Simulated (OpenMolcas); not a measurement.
Multiconfigurational calculation, with input and output: Co⁴⁺

- system: Co⁴⁺, among 4 point charges of −2.5 e at 2 Å, square (D4h), whose field is part of the energies.
- method: state-averaged SS-CASPT2, IPEA shift 0.25, imaginary shift 0.1 hartree, closed shells 3s 3p correlated, active space 5 electrons in the shell 3d, basis ANO-RCC-VDZP, DKH2 scalar Hamiltonian, spin-orbit coupling by RASSI with atomic mean-field integrals (OpenMolcas)

The input:
```
&GATEWAY
Coord
1

Co 0.0 0.0 0.0
Basis=ANO-RCC-VDZP
Group=XYZ
NoMove
AngMom=0.0 0.0 0.0
AMFI
XField
2 Angstrom 0
2.000000 0.000000 0.000000 -2.500000
0.000000 2.000000 0.000000 -2.500000
&SEWARD
&RASSCF
FileOrb=start.orb
Symmetry=1
Spin=6
nActEl=5 0 0
Inactive=3 6
Ras2=5 0
CIRoot=1 1 1
SDav=1
CIMx=300
Iter=120 100
PrWF=0.3
OrbListing=Nothing
MaxOrb=0
>>> COPY $Project.JobIph JOB001
&RASSCF
FileOrb=start.orb
Symmetry=1
Spin=4
nActEl=5 0 0
Inactive=3 6
Ras2=5 0
CIRoot=24 24 1
SDav=24
CIMx=300
Iter=120 100
PrWF=0.3
OrbListing=Nothing
MaxOrb=0
>>> COPY $Project.JobIph JOB002
&RASSCF
FileOrb=start.orb
Symmetry=1
Spin=2
nActEl=5 0 0
Inactive=3 6
Ras2=5 0
CIRoot=75 75 1
SDav=75
CIMx=300
Iter=120 100
PrWF=0.3
OrbListing=Nothing
MaxOrb=0
>>> COPY $Project.JobIph JOB003
&RASSI
NrOfJobIphs=3 1 24 75
1
1 2 3 4 5 6 7 8 9 10 11 12 13 14 15 16 17 18 19 20 21 22 23 24
1 2 3 4 5 6 7 8 9 10 11 12 13 14 15 16 17 18 19 20 21 22 23 24 25 26 27
28 29 30 31 32 33 34 35 36 37 38 39 40 41 42 43 44 45 46 47 48 49 50 51
52 53 54 55 56 57 58 59 60 61 62 63 64 65 66 67 68 69 70 71 72 73 74 75
IphNames
JOB001
JOB002
JOB003
EJob
SpinOrbit
DIPRint=1.0
SOCoupling=1000.0
Subsets=2
Property=9
'ANGMOM' 1 'ANGMOM' 2 'ANGMOM' 3 'MLTPL  1' 1 'MLTPL  1' 2 'MLTPL  1' 3
'AMFI' 1 'AMFI' 2 'AMFI' 3
SOProperty=3
'ANGMOM' 1 'ANGMOM' 2 'ANGMOM' 3
>>> COPY JOB001 $Project.JobIph
&CASPT2
Multistate=1 1
Frozen=2 3
IPEA=0.25
Imaginary=0.1
MaxIter=60
WThr=0.0 0.3 0.05
PrWF=0.5
NoMix
>>> COPY JOB002 $Project.JobIph
&CASPT2
Multistate=24 1 2 3 4 5 6 7 8 9 10 11 12 13 14 15 16 17 18 19 20 21 22
23 24
NoMult
Frozen=2 3
IPEA=0.25
Imaginary=0.1
MaxIter=60
WThr=0.0 0.3 0.05
PrWF=0.5
NoMix
>>> COPY JOB003 $Project.JobIph
&CASPT2
Multistate=75 1 2 3 4 5 6 7 8 9 10 11 12 13 14 15 16 17 18 19 20 21 22
23 24 25 26 27 28 29 30 31 32 33 34 35 36 37 38 39 40 41 42 43 44 45 46
47 48 49 50 51 52 53 54 55 56 57 58 59 60 61 62 63 64 65 66 67 68 69 70
71 72 73 74 75
NoMult
Frozen=2 3
IPEA=0.25
Imaginary=0.1
MaxIter=60
WThr=0.0 0.3 0.05
PrWF=0.5
NoMix
```

The file start.orb holds starting orbitals from an earlier step. A driver script formed the levels outside the program, from RASSI's spin-orbit matrix and the CASPT2 energies (for multi-state variants, the effective Hamiltonian), averaged over the components of each term or state. The log and the time are those of the CASPT2 step.

Output (extracts):
```
--- CASPT2 ---
Orbital specifications:
      -----------------------

      Symmetry species                           1   2
                                                ag  au
      Frozen orbitals                            2   3
      Inactive orbitals                          1   3
      Active orbitals                            5   0
      Secondary orbitals                         7  13
      Deleted orbitals                           0   0
      Number of basis functions                 15  19
Type of calculation                        SS-CASPT2
      Fock operator                              state-specific
      IPEA shift                                 0.25
      Real shift                                 0.00
      Imaginary shift                            0.10
      The input orbitals will be transformed to quasi-canonical
Reference energy:       -1398.6242214868
      E2 (Non-variational):      -0.2488527246
      Shift correction:          -0.0000467932
      E2 (Variational):          -0.2488995178
      Total energy:           -1398.8731210046
      Residual norm:              0.0000002832
      Reference weight:           0.96876
      Contributions to the CASPT2 correlation energy
      Active & Virtual Only:         -0.0454195329
      One Inactive Excited:          -0.1313364014
      Two Inactive Excited:          -0.0720967904
::    CASPT2 Root  1     Total energy:  -1398.87312100
--- CASPT2 ---
Orbital specifications:
      -----------------------

      Symmetry species                           1   2
                                                ag  au
      Frozen orbitals                            2   3
      Inactive orbitals                          1   3
      Active orbitals                            5   0
      Secondary orbitals                         7  13
      Deleted orbitals                           0   0
      Number of basis functions                 15  19
Type of calculation                        SS-CASPT2
      Fock operator                              state-specific
      IPEA shift                                 0.25
      Real shift                                 0.00
      Imaginary shift                            0.10
      The input orbitals will be transformed to quasi-canonical
Reference energy:       -1398.4444875172
      E2 (Non-variational):      -0.2609304467
      Shift correction:          -0.0000549384
      E2 (Variational):          -0.2609853851
      Total energy:           -1398.7054729023
      Residual norm:              0.0000006488
      Reference weight:           0.96634
      Contributions to the CASPT2 correlation energy
      Active & Virtual Only:         -0.0497212522
      One Inactive Excited:          -0.1388697996
      Two Inactive Excited:          -0.0723393949
Reference energy:       -1398.4439308492
      E2 (Non-variational):      -0.2599857778
      Shift correction:          -0.0000538880
      E2 (Variational):          -0.2600396658
      Total energy:           -1398.7039705150
      Residual norm:              0.0000005615
      Reference weight:           0.96660
      Contributions to the CASPT2 correlation energy
      Active & Virtual Only:         -0.0492864916
      One Inactive Excited:          -0.1383045650
      Two Inactive Excited:          -0.0723947212
::    CASPT2 Root  1     Total energy:  -1398.70547290
::    CASPT2 Root  2     Total energy:  -1398.70397051
::    CASPT2 Root  3     Total energy:  -1398.70397051
::    CASPT2 Root  4     Total energy:  -1398.70047933
::    CASPT2 Root  5     Total energy:  -1398.69671636
::    CASPT2 Root  6     Total energy:  -1398.69671636
::    CASPT2 Root  7     Total energy:  -1398.69296559
::    CASPT2 Root  8     Total energy:  -1398.69134514
::    CASPT2 Root  9     Total energy:  -1398.68817624
::    CASPT2 Root 10     Total energy:  -1398.69037988
::    CASPT2 Root 11     Total energy:  -1398.69037989
::    CASPT2 Root 12     Total energy:  -1398.67030871
::    CASPT2 Root 13     Total energy:  -1398.66760884
::    CASPT2 Root 14     Total energy:  -1398.66465412
::    CASPT2 Root 15     Total energy:  -1398.65130038
::    CASPT2 Root 16     Total energy:  -1398.64111294
::    CASPT2 Root 17     Total energy:  -1398.64111294
::    CASPT2 Root 18     Total energy:  -1398.57687347
::    CASPT2 Root 19     Total energy:  -1398.56554001
::    CASPT2 Root 20     Total energy:  -1398.56554001
::    CASPT2 Root 21     Total energy:  -1398.55491045
::    CASPT2 Root 22     Total energy:  -1398.55491045
::    CASPT2 Root 23     Total energy:  -1398.55451078
::    CASPT2 Root 24     Total energy:  -1398.54229137
--- CASPT2 ---
Orbital specifications:
      -----------------------

      Symmetry species                           1   2
                                                ag  au
      Frozen orbitals                            2   3
      Inactive orbitals                          1   3
      Active orbitals                            5   0
      Secondary orbitals                         7  13
      Deleted orbitals                           0   0
      Number of basis functions                 15  19
Type of calculation                        SS-CASPT2
      Fock operator                              state-specific
      IPEA shift                                 0.25
      Real shift                                 0.00
      Imaginary shift                            0.10
      The input orbitals will be transformed to quasi-canonical
Reference energy:       -1398.3594953797
      E2 (Non-variational):      -0.2577575676
      Shift correction:          -0.0000520769
      E2 (Variational):          -0.2578096445
      Total energy:           -1398.6173050242
      Residual norm:              0.0000003327
      Reference weight:           0.96717
      Contributions to the CASPT2 correlation energy
      Active & Virtual Only:         -0.0462055694
      One Inactive Excited:          -0.1469177606
      Two Inactive Excited:          -0.0646342376
Reference energy:       -1398.3591749758
      E2 (Non-variational):      -0.2582347596
      Shift correction:          -0.0000527522
      E2 (Variational):          -0.2582875119
      Total energy:           -1398.6174624877
      Residual norm:              0.0000003423
      Reference weight:           0.96700
      Contributions to the CASPT2 correlation energy
      Active & Virtual Only:         -0.0463720811
      One Inactive Excited:          -0.1471340526
      Two Inactive Excited:          -0.0647286260
::    CASPT2 Root  1     Total energy:  -1398.61730502
::    CASPT2 Root  2     Total energy:  -1398.61746249
::    CASPT2 Root  3     Total energy:  -1398.61746249
::    CASPT2 Root  4     Total energy:  -1398.61706550
::    CASPT2 Root  5     Total energy:  -1398.61531919
::    CASPT2 Root  6     Total energy:  -1398.61422972
::    CASPT2 Root  7     Total energy:  -1398.61422972
::    CASPT2 Root  8     Total energy:  -1398.61359860
::    CASPT2 Root  9     Total energy:  -1398.61297610
::    CASPT2 Root 10     Total energy:  -1398.61021518
::    CASPT2 Root 11     Total energy:  -1398.61021518
::    CASPT2 Root 12     Total energy:  -1398.60913379
::    CASPT2 Root 13     Total energy:  -1398.60904648
::    CASPT2 Root 14     Total energy:  -1398.60716115
::    CASPT2 Root 15     Total energy:  -1398.60340003
::    CASPT2 Root 16     Total energy:  -1398.60340002
::    CASPT2 Root 17     Total energy:  -1398.59952785
::    CASPT2 Root 18     Total energy:  -1398.59455817
::    CASPT2 Root 19     Total energy:  -1398.59471207
::    CASPT2 Root 20     Total energy:  -1398.59471208
::    CASPT2 Root 21     Total energy:  -1398.59787793
::    CASPT2 Root 22     Total energy:  -1398.59001777
::    CASPT2 Root 23     Total energy:  -1398.59001777
::    CASPT2 Root 24     Total energy:  -1398.58370698
::    CASPT2 Root 25     Total energy:  -1398.58193362
::    CASPT2 Root 26     Total energy:  -1398.58201662
::    CASPT2 Root 27     Total energy:  -1398.57946528
::    CASPT2 Root 28     Total energy:  -1398.58037375
::    CASPT2 Root 29     Total energy:  -1398.58037375
::    CASPT2 Root 30     Total energy:  -1398.57706821
```

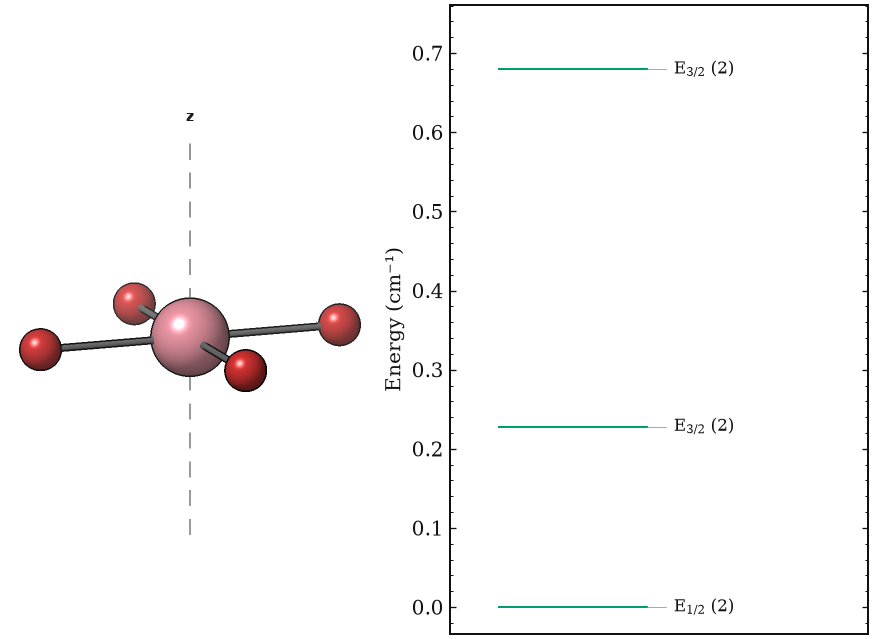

Co⁴⁺ (3d⁵) among 4 point charges of −2.5 e at 2 Å, arranged as: square (D4h), with its levels. Labels give the representation in O, Td, D4 or D3 as the site allows (double group for half-integer spin) where it could be assigned and, in brackets, the degeneracy; spin-free states, where drawn, share the zero of the spin-orbit levels. The ground level is E₁/₂, a Kramers doublet, 100 % from states of spin multiplicity 6. Its principal g values are 2.00, 6.01 and 6.01, easy-plane. The next level lies at 0.23 cm⁻¹ (E₃/₂).

Summary:

| quantity | value |
| --- | --- |
| outcome | converged |
| energy of the lowest spin-free term | −1398.87312 hartree |
| energy of the lowest spin-orbit level | −1398.87338 hartree |
| CASPT2 correlation energy | −0.2489 hartree |
| largest spread among components of a term | 0.0 cm⁻¹ |
| lowest reference weight | 0.960 |
| hardware | 1 CPU thread, shared host |
| wall time | 6.2 s |

Notes:

Limits: point charges lack covalency, field too small at true ligand charges; small active space favours high spin, ground spin may be wrong.
